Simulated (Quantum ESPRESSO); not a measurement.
# Counting the atoms in a cell of CsO₂

CsO₂, tetragonal, space group I4/mmm (No. 139), with a = 4.395 Å and c = 7.255 Å. This is the relaxed structure, by PBE with D3(BJ) dispersion in Quantum ESPRESSO.

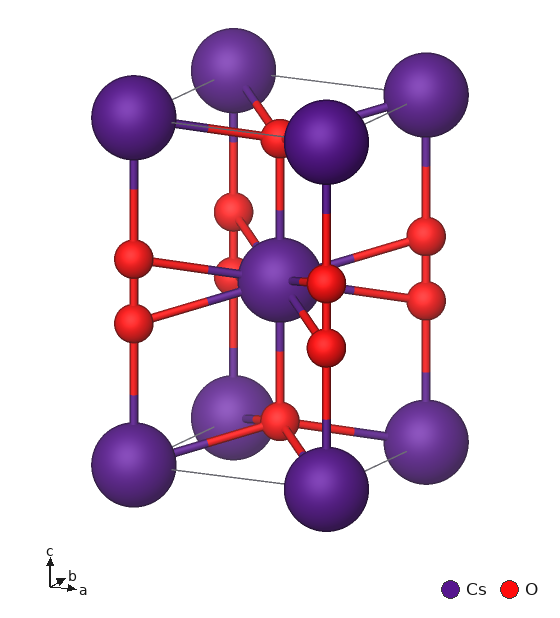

The picture shows more atoms than one cell owns: a corner is shared by eight cells, an edge by four and a face by two. That gives:

| element | place | drawn | share of each | atoms |
| --- | --- | --- | --- | --- |
| Cs | at a corner | 8 | 1/8 | 1 |
| Cs | inside | 1 | 1 | 1 |
| O | on an edge | 8 | 1/4 | 2 |
| O | inside | 2 | 1 | 2 |

So the cell holds 2 Cs and 4 O, which is two formula units of CsO₂.

Its volume is 140.15 Å³ and the atoms in it weigh 329.81 u, so the density is 329.81 × 1.6605 / 140.15 = 3.91 g/cm³.

Cost of the run (Quantum ESPRESSO's pw.x, cell relaxation, PBE+D3(BJ), CsO2, 3 atoms, k-mesh 10×10×10, cutoff 612.3 eV): 3.4 min of wall time on 8 MPI ranks of Intel Xeon Platinum 8259CL at 2.50GHz (Skylake/Cascade Lake), shared host.

[This study's Quantum ESPRESSO runs used version 7.5.]
